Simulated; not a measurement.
## Bands by layer and vacuum level of bilayer T-ZrS2

How far below the vacuum do the levels of bilayer T-ZrS2 lie, and where along the normal do they sit?

Program: an electronic-structure code. Level of theory: DFT, PBEsol, plane-wave PAW, default files, scalar-relativistic, in the first sound run; inputs show where later runs differ. Results are calculated unless marked as measured.

## (1) The starting structure

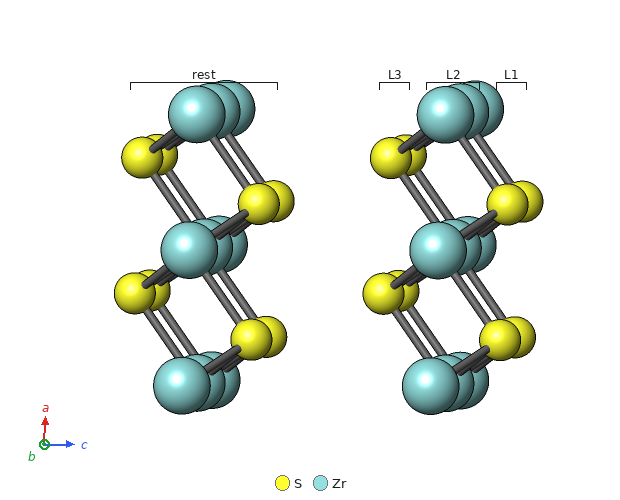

Start, viewed from the side, with the c axis across the page; sulfur yellow, zirconium light teal. 2×2×1 cells are drawn. Some periodic images of atoms are drawn too.

The cell holds 6 atoms: 4 S and 2 Zr. Cell: a = 3.630 Å, b = 3.630 Å, c = 23.766 Å, α = 90.0°, β = 90.0°, γ = 120.0°. It derives from ZrS2. How the cell was made: sheets cut from a layered crystal; 2 sheets. Regions: L1, 1 atom (1 S); L2, 1 atom (1 Zr); L3, 1 atom (1 S); rest, 3 atoms (2 S and 1 Zr). Vacuum lies along c.

## (2) Relaxing the atoms

Levels and vacuum steps follow bond lengths, so the atoms are relaxed first. A dispersion term is on, which sets the spacing of the sheets.

input.yaml

```yaml
crystal:
  lattice:
    - [3.629999041, 0.0, 0.0]
    - [-1.81499952, 3.143671385, 0.0]
    - [0.0, 0.0, 23.76564]
  atoms:
    - { symbol: S, position: [0.333333333, 0.666666667, 0.684418345] }
    - { symbol: Zr, position: [0.0, 0.0, 0.623076845] }
    - { symbol: S, position: [0.666666667, 0.333333333, 0.561735346] }
    - { symbol: S, position: [0.333333333, 0.666666667, 0.438264654] }
    - { symbol: Zr, position: [0.0, 0.0, 0.376923155] }
    - { symbol: S, position: [0.666666667, 0.333333333, 0.315581655] }
kpoints:
  mp_grid: { grid: [6, 6, 1] }
scf:
  occupations: { method: fermi_dirac, width: 0.02 }
  n_extra_bands: 8
hamiltonian:
  xc: pbesol
  pseudopotentials: { kind: paw }
  dispersion: d3bj
output:
  forces: true
  write_potential: true
  volumetric_format: []
relax:
  f_tol: 0.03
  max_steps: 45
```

Launch:

```
dft run input.yaml --threads 4 --pin off --max-ram 10240MiB --backend cpu --events-out ev --progress --plain --runs-dir out
```

Numbers of over 12 decimals in the logs are rounded to 6 here.

What it wrote:

```text
scf.n_extra_bands = 8 over 24 filled bands (N_el = 48.0): the run solves 32 bands
Engine: dft, x86_64-unknown-linux-gnu
Pseudopotentials: kind: paw
Pseudopotential: S, paw, valence charge 6, recommended cutoff 420 eV (normal), S.paw
Pseudopotential: Zr, paw, valence charge 12, recommended cutoff 420 eV (normal), Zr.paw
Functional definition: PBEsol
  exchange = pbesol_x
  correlation = pbesol_c
Crystal: 6 atoms, lattice volume = 271.202 Å³
Basis set: ecut = 420 eV, 5215 PW (Γ), exchange–correlation on 50×50×320 points (8 copies of the dense FFT grid, shifted against one another)
Bands: 32, of which v1, the nominal top of the filled ones, is band 24 counted from 1 (23 counted from 0)
Symmetry: 12 space group operations
Space group: P-3m1 (ITA 164), of the structure as read, at distance tolerance 6.5e-5 Å
k-points: 7 of 36
Non-local potential: S, projectors of the file, l = 0: 2, l = 1: 2, l = 2: 2
Non-local potential: Zr, projectors of the file, l = 0: 3, l = 1: 2, l = 2: 2, l = 3: 2
PAW form: soft (Blöchl's): semilocal exchange-correlation on the pseudo side does not see the compensation charge
PAW frozen core: S, regenerated for the run's functional, and the local potential with it (the file was generated under x = pbe(κ = 0.804, μ = 0.219515), c = pbe(β = 0.066725))
PAW frozen core: Zr, regenerated for the run's functional, and the local potential with it (the file was generated under x = pbe(κ = 0.804, μ = 0.219515), c = pbe(β = 0.066725))
PAW one-centre angular grid: S, 110 points (default); XC on 64 Gauss nodes
PAW one-centre angular grid: Zr, 590 points (default); XC on 64 Gauss nodes
Initial density: superposition of atomic densities (neutral atoms: chi_scale 0, normalization atom), corrected by the library's trained network
Initial wavefunctions: pseudopotential atomic-orbital guess
Functional: x = pbesol(κ = 0.804, μ = 0.123457), c = pbesol(β = 0.046)
SCF iter   1: F=—  HF=-11807.803840 eV  |F-HF|=—  |Δ(HF+E_count)|=         —  Δρ=3.63e-3  dr2=8.73e-2  ethr=1.77e-3  ⟨swp⟩=8.0  Hψ=1095  notcnv=0
preconditioner: auto → Resta (q_TF=auto, 2.044 Å⁻¹)  ε∞=3.7  [insulator: Δε(μ)=0.836 eV  Ē_g=7.755 eV  σ=0.020 eV  W_gap=1.00  n_scr=32 (ndim 8)  ℏωp=12.8 eV  f_vac=0.495  D(μ)=0.00/eV (n_scr^D=0)  ε∞_Penn≈3.7  vacuum switching on, ρ_ref=4.4e-3 e/Å³]
SCF iter   2: F=—  HF=-11807.793209 eV  |F-HF|=—  |Δ(HF+E_count)|=   1.06e-2  Δρ=1.30e-3  dr2=1.11e-2  ethr=1.82e-4  ⟨swp⟩=3.1  Hψ=418  notcnv=0  defer=16
SCF iter   3: F=—  HF=-11807.792457 eV  |F-HF|=—  |Δ(HF+E_count)|=   7.53e-4  Δρ=7.12e-4  dr2=2.01e-3  ethr=2.32e-5  ⟨swp⟩=2.3  Hψ=324  notcnv=0  defer=16
SCF iter   4: F=—  HF=-11807.792700 eV  |F-HF|=—  |Δ(HF+E_count)|=   2.44e-4  Δρ=3.80e-4  dr2=8.73e-4  ethr=4.18e-6  ⟨swp⟩=2.3  Hψ=332  notcnv=0  defer=16
SCF iter   5: F=—  HF=-11807.792742 eV  |F-HF|=—  |Δ(HF+E_count)|=   4.19e-5  Δρ=1.03e-4  dr2=2.87e-5  ethr=1.82e-6  ⟨swp⟩=2.0  Hψ=279  notcnv=0  defer=16
SCF iter   6: F=-11807.792750 eV  HF=-11807.792752 eV  |F-HF|=2.28e-6  |Δ(HF+E_count)|=   9.77e-6  Δρ=3.20e-5  dr2=5.30e-6  ethr=4.69e-8  ⟨swp⟩=12.0  Hψ=1941  notcnv=0
SCF 1 converged in 6 iterations: F = -11807.792750 eV  dr2 = 5.30e-6
  Residual-converged pass: ⟨swp⟩=1.0  Hψ=252  notcnv=0  max |occ|·‖R‖ = 6.9e-9 eV (tolerance 1.0e-8 eV)  dr2=5.30e-6  dr2_onsite=7.93e-8  max |Δocc| = 2.3e-20
  greatest PAW one-centre occupation: 0.996 electrons in one spin orbital (limit 2), on the Zr atom at site 4 (counted from 0), in its partial waves of l = 0
relax step   1: F+E_penalty+E_count = -11807.79274972 eV  Δ(F+E_penalty+E_count) = +0.000e0 eV  max|allowed force component| = 1.614e-1 eV/Å  Δτ_max = 0.0000 Å  (6 SCF iters, dr2 threshold 2.25e-5 eV, accepted)
Initial density: handed on by an earlier stage of this run
Initial wavefunctions: those handed on with the density
iter 1 solved again at ethr=7.70e-4 eV; its pass at ethr=3.10e-3 eV (dr2=3.70e-1 eV) is discarded
SCF iter   1: F=—  HF=-11807.879552 eV  |F-HF|=—  |Δ(HF+E_count)|=         —  Δρ=1.02e-2  dr2=3.73e-1  ethr=7.70e-4  ⟨swp⟩=1.0  Hψ=1116  notcnv=0
preconditioner: auto → Resta (q_TF=auto, 2.044 Å⁻¹)  ε∞=3.6  [insulator: Δε(μ)=0.982 eV  Ē_g=7.878 eV  σ=0.020 eV  W_gap=1.00  n_scr=32 (ndim 8)  ℏωp=12.8 eV  f_vac=0.514  D(μ)=0.00/eV (n_scr^D=0)  ε∞_Penn≈3.6  vacuum switching on, ρ_ref=4.5e-3 e/Å³]
SCF iter   2: F=—  HF=-11807.839100 eV  |F-HF|=—  |Δ(HF+E_count)|=   4.05e-2  Δρ=4.79e-3  dr2=1.27e-1  ethr=7.70e-4  ⟨swp⟩=2.6  Hψ=310  notcnv=0
SCF iter   3: F=—  HF=-11807.826109 eV  |F-HF|=—  |Δ(HF+E_count)|=   1.30e-2  Δρ=3.21e-3  dr2=2.77e-2  ethr=2.64e-4  ⟨swp⟩=2.6  Hψ=305  notcnv=0  defer=14
SCF iter   4: F=—  HF=-11807.823765 eV  |F-HF|=—  |Δ(HF+E_count)|=   2.34e-3  Δρ=1.12e-3  dr2=3.71e-3  ethr=5.76e-5  ⟨swp⟩=2.0  Hψ=296  notcnv=0  defer=16
SCF iter   5: F=—  HF=-11807.823503 eV  |F-HF|=—  |Δ(HF+E_count)|=   2.62e-4  Δρ=2.39e-4  dr2=1.40e-4  ethr=7.73e-6  ⟨swp⟩=2.3  Hψ=321  notcnv=0  defer=16
SCF iter   6: F=—  HF=-11807.823637 eV  |F-HF|=—  |Δ(HF+E_count)|=   1.34e-4  Δρ=5.12e-5  dr2=8.23e-6  ethr=2.91e-7  ⟨swp⟩=2.4  Hψ=351  notcnv=0  defer=16
SCF iter   7: F=-11807.823643 eV  HF=-11807.823643 eV  |F-HF|=3.72e-8  |Δ(HF+E_count)|=   5.25e-6  Δρ=8.24e-6  dr2=6.26e-7  ethr=3.39e-9  ⟨swp⟩=11.7  Hψ=1769  notcnv=0
SCF 2 converged in 7 iterations: F = -11807.823643 eV  dr2 = 6.26e-7
relax step   2: F+E_penalty+E_count = -11807.82364265 eV  Δ(F+E_penalty+E_count) = -3.089e-2 eV  max|allowed force component| = 5.142e-2 eV/Å  Δτ_max = 0.1944 Å  (7 SCF iters, dr2 threshold 1.63e-6 eV, accepted)
SCF iter   1: F=—  HF=-11807.825863 eV  |F-HF|=—  |Δ(HF+E_count)|=         —  Δρ=1.61e-3  dr2=9.42e-3  ethr=1.87e-4  ⟨swp⟩=3.0  Hψ=537  notcnv=0  defer=16
preconditioner: auto → Resta (q_TF=auto, 2.044 Å⁻¹)  ε∞=3.6  [insulator: Δε(μ)=0.961 eV  Ē_g=7.878 eV  σ=0.020 eV  W_gap=1.00  n_scr=32 (ndim 8)  ℏωp=12.8 eV  f_vac=0.508  D(μ)=0.00/eV (n_scr^D=0)  ε∞_Penn≈3.6  vacuum switching on, ρ_ref=4.5e-3 e/Å³]
SCF iter   2: F=—  HF=-11807.824829 eV  |F-HF|=—  |Δ(HF+E_count)|=   1.03e-3  Δρ=7.53e-4  dr2=3.19e-3  ethr=1.96e-5  ⟨swp⟩=2.3  Hψ=378  notcnv=0  defer=16
SCF iter   3: F=—  HF=-11807.824491 eV  |F-HF|=—  |Δ(HF+E_count)|=   3.37e-4  Δρ=5.19e-4  dr2=6.97e-4  ethr=6.65e-6  ⟨swp⟩=2.0  Hψ=280  notcnv=0  defer=16
SCF iter   4: F=—  HF=-11807.824435 eV  |F-HF|=—  |Δ(HF+E_count)|=   5.67e-5  Δρ=2.24e-4  dr2=1.49e-4  ethr=1.45e-6  ⟨swp⟩=2.0  Hψ=278  notcnv=0  defer=16
SCF iter   5: F=—  HF=-11807.824414 eV  |F-HF|=—  |Δ(HF+E_count)|=   2.05e-5  Δρ=5.32e-5  dr2=6.89e-6  ethr=3.11e-7  ⟨swp⟩=2.4  Hψ=319  notcnv=0  defer=16
SCF iter   6: F=—  HF=-11807.824483 eV  |F-HF|=—  |Δ(HF+E_count)|=   6.92e-5  Δρ=9.05e-6  dr2=2.52e-7  ethr=1.44e-8  ⟨swp⟩=2.7  Hψ=371  notcnv=0  defer=16
SCF iter   7: F=-11807.824484 eV  HF=-11807.824484 eV  |F-HF|=5.39e-9  |Δ(HF+E_count)|=   1.20e-7  Δρ=1.58e-6  dr2=1.83e-8  ethr=2.08e-10  ⟨swp⟩=10.1  Hψ=1552  notcnv=0
SCF 3 converged in 7 iterations: F = -11807.824484 eV  dr2 = 1.83e-8
relax step   3: F+E_penalty+E_count = -11807.82448354 eV  Δ(F+E_penalty+E_count) = -8.409e-4 eV  max|allowed force component| = 1.590e-2 eV/Å  Δτ_max = 0.0314 Å  (7 SCF iters, accepted)
NSCF: frozen V_eff on 7 k-points
the band table was solved once a step of the walk had ended and its energy, with any forces and stress, was formed, with the checks that follow a solve (1273 applications of the Hamiltonian). They found nothing against the state; the energy, forces and stress were not computed again (output.eigenvalues in the input reference)
SCF converged after 7 iterations
Free energy (F): -11807.824484 eV
Harris-Foulkes:  -11807.824484 eV  (|F-HF|=5.39e-9)
Internal energy: -11807.824484 eV  (E = F + TS)
E sigma→0 (E₀):  -11807.824484 eV
Fermi energy:    0.785158 eV
--- Per-component energies (eV) ---
  E_band       = -650.578250
  E_kinetic    = 1094.969436
  E_local      = -25185.635131  (includes V_loc(G=0)·N_el)
  E_nonlocal   = 273.391089
  E_hartree    = 12040.358839
  E_xc         = -707.574679
  E_vxc        = -732.797531  (∫ρ·V_xc dr)
  E_paw        = -8135.519207  (= ΣΔE_a)
  E_vpaw       = -181.205370  (= ΣTr[D̂ρ^β])
  E_aug_tail   = 0.000051  (compensation charges beyond the density's cutoff)
  E_ewald      = 8813.206632
  E_disp       = -1.600751  (pairwise vdW)
  E_core_change = 0.579238  (= ΣΔE_core)
  E_smearing   = -0.000000  (= −TS)
  E_closure    = -0.000000  (closes the sum)
  Σ components = -11807.824484   (vs F -11807.824484, Δ=0.00e0)
--- Forces (eV/Å), atoms counted from 1 ---
  atom   1  S      0.00000000    -0.00000000     0.00330730
  atom   2  Zr    -0.00000000     0.00000000    -0.00174206
  atom   3  S     -0.00000000     0.00000000    -0.01590185
  atom   4  S      0.00000000    -0.00000000     0.01590185
  atom   5  Zr     0.00000000    -0.00000000     0.00174206
  atom   6  S     -0.00000000     0.00000000    -0.00330730
  max |Σ_I F_I| component: 1.89e-17 eV/Å
--- Band table (eV; the first three rows and the last of 7) ---
  k-point 0: bands = [... 20 lower, 0.1736, 0.1736, 0.3105, 0.3105, 1.8725, 1.8725, 1.9093, 1.9093, ... 4 higher]
  k-point 1: bands = [... 20 lower, -0.4482, -0.4169, -0.2713, 0.1705, 1.8741, 1.9187, 2.6619, 2.6702, ... 4 higher]
  k-point 2: bands = [... 20 lower, -0.8878, -0.8499, -0.6386, -0.2701, 1.4648, 1.5320, 3.4102, 3.4799, ... 4 higher]
  k-point 6: bands = [... 20 lower, -1.6018, -1.4869, -1.4869, -1.1298, 2.6035, 2.6931, 3.3239, 3.3239, ... 4 higher]
--- Relaxed structure (3 steps of the walk, 3 accepted, 0 SCFs on fresh bases) ---
  F+E_penalty+E_count = -11807.82448354 eV   max|allowed force component| = 1.590e-2 eV/Å
  atoms:
    - { symbol: S, position: [0.333333, 0.666667, 0.677561] }
    - { symbol: Zr, position: [0, 0, 0.616846] }
    - { symbol: S, position: [0.666667, 0.333333, 0.556129] }
    - { symbol: S, position: [0.333333, 0.666667, 0.443871] }
    - { symbol: Zr, position: [0, 0, 0.383154] }
    - { symbol: S, position: [0.666667, 0.333333, 0.322439] }
```

Run time: 3.5 s. Hardware: 4 threads of Intel Xeon 6975P-C (Granite Rapids), shared host; peak memory 0.73 GiB; 12 s of CPU time.

The steps of the relaxation:

```tsv
step	energy less that of the first step (eV)	largest force component (eV/Å)
1	0.0000	0.1614
2	-0.0309	0.0514
3	-0.0317	0.0159
```

The run keeps the 12 symmetry operations that it works with, so distortions that break them were not tested.

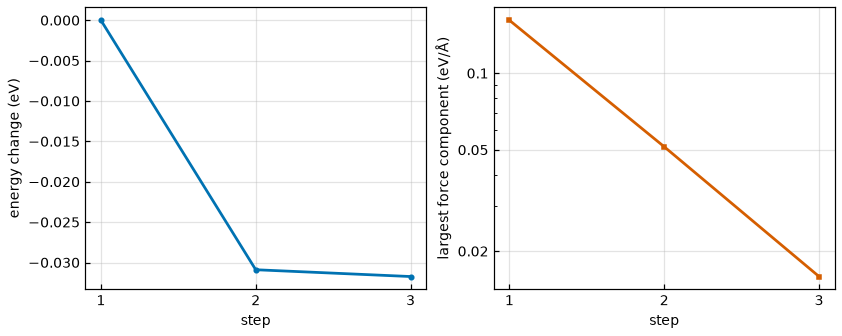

Energy and largest force along the relaxation.

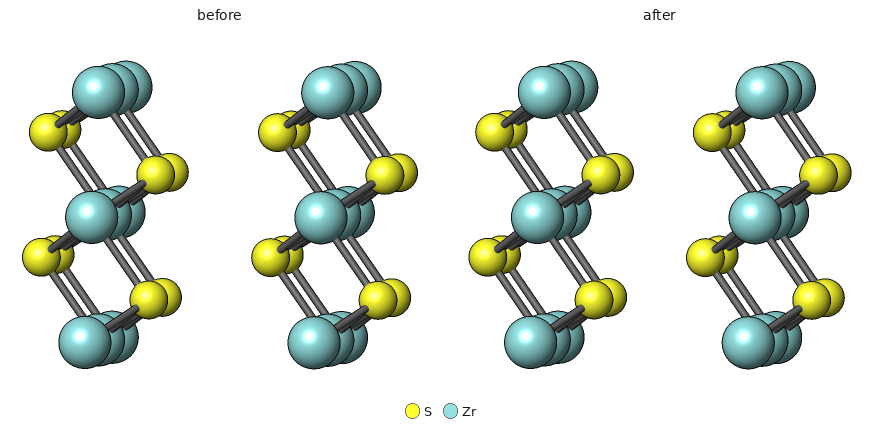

Before and after, at one scale.

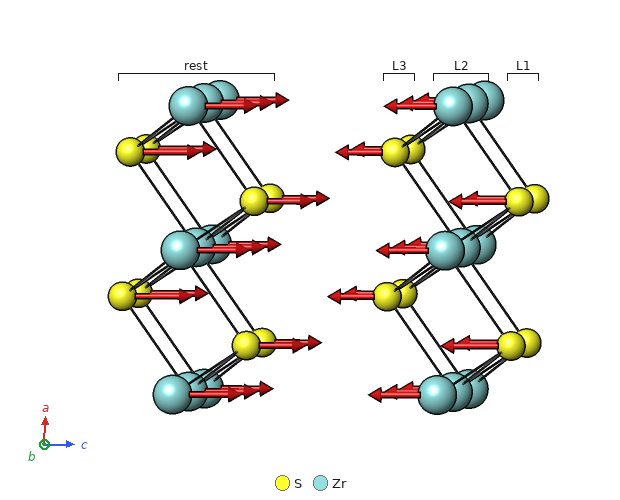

Displacements in the relaxation, exaggerated; the longest in the cell stands for 0.16 Å. 2×2×1 cells are drawn. Some periodic images of atoms are drawn too.

The atoms that moved most (Å):

```tsv
atom	dx	dy	dz	length
S6	0.000	0.000	0.163	0.163
S1	0.000	0.000	-0.163	0.163
Zr2	0.000	0.000	-0.148	0.148
Zr5	0.000	0.000	0.148	0.148
S3	0.000	0.000	-0.133	0.133
S4	0.000	0.000	0.133	0.133
```

Final coordinates:

```xyz
6
Lattice="3.6300 0.0000 0.0000 -1.8150 3.1437 0.0000 0.0000 0.0000 23.7656" Properties=species:S:1:pos:R:3
S     0.0000    2.0958   16.1027
Zr    0.0000    0.0000   14.6597
S     1.8150    1.0479   13.2168
S     0.0000    2.0958   10.5489
Zr    0.0000    0.0000    9.1059
S     1.8150    1.0479    7.6630
```

A gap read on the k-mesh alone can miss the band edges.

Numbers from this step:

* free energy: -11807.8245 eV
* Fermi energy: 0.7852 eV
* symmetry operations: 12
* gap on the k-mesh: 0.9576 eV
* ionisation potential, upper face: 6.352 eV
* upper vacuum level less the lowest empty level (Kohn–Sham affinity): 5.394 eV
* ionisation potential, lower face: 6.352 eV

The relaxation ends 5.3 meV an atom lower, with a largest force component of 0.016 eV/Å.

[end of part 1 of 3]

[Logs are printed without paths, hosts, clocks, repeated set-up lines and the standing remarks that a program may print on its own settings, such as how far it seeks lower states.]

[Hosts, paths, dates, database ids (printed as entryN), source tags and the programs' standing remarks are cut or masked in the printed files.]

[Maps of the electrostatic potential energy from the program leave out the sawtooth potential of an applied field or a dipole correction, so their vacuum need not be flat; work functions include it.]
